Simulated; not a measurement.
# TaC: phonon widths from electron–phonon coupling

TaC in the cubic space group Fm3̄m, with a = 4.476 Å. Computed with PBE: phonons by linear response on 6 × 6 × 6 wavevectors and couplings interpolated to a 40 × 40 × 40 mesh, at the computed lattice constants. The area of each dot shows the half width of that phonon.

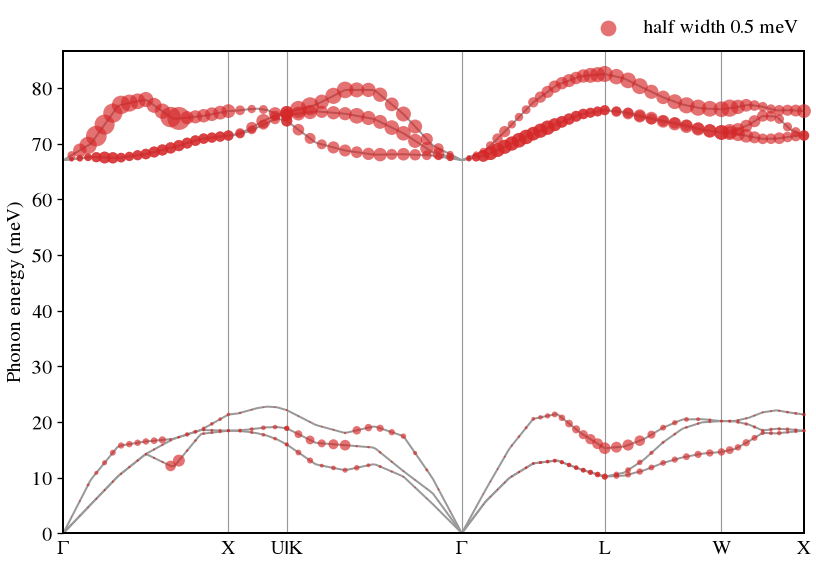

Phonons decay into electron–hole pairs, which gives them a width. The largest half width on these lines is 1.1 meV, for a phonon of 74.5 meV between X and Γ, about 30 % of the way from X. Dots stand at the 80 wavevectors for which widths are at hand; bare stretches of the lines say nothing on damping. Summed over the whole zone the coupling constant is λ = 0.81. Halving the mesh of the coupling within this run changes λ by 2 %, so it is settled no better than that.

Spin–orbit coupling is left out; with Ta in the crystal it can change these values noticeably.

The run (DFPT phonons and electron-phonon coupling, PBE, TaC, 2 atoms, k-mesh 24×24×24, cutoff 420 eV, q-mesh 6×6×6, dense mesh 40×40×40) took 3.2 min on 1 × NVIDIA GB200 (shared by up to 2 runs) with 16 threads of Arm Neoverse V2, shared host.
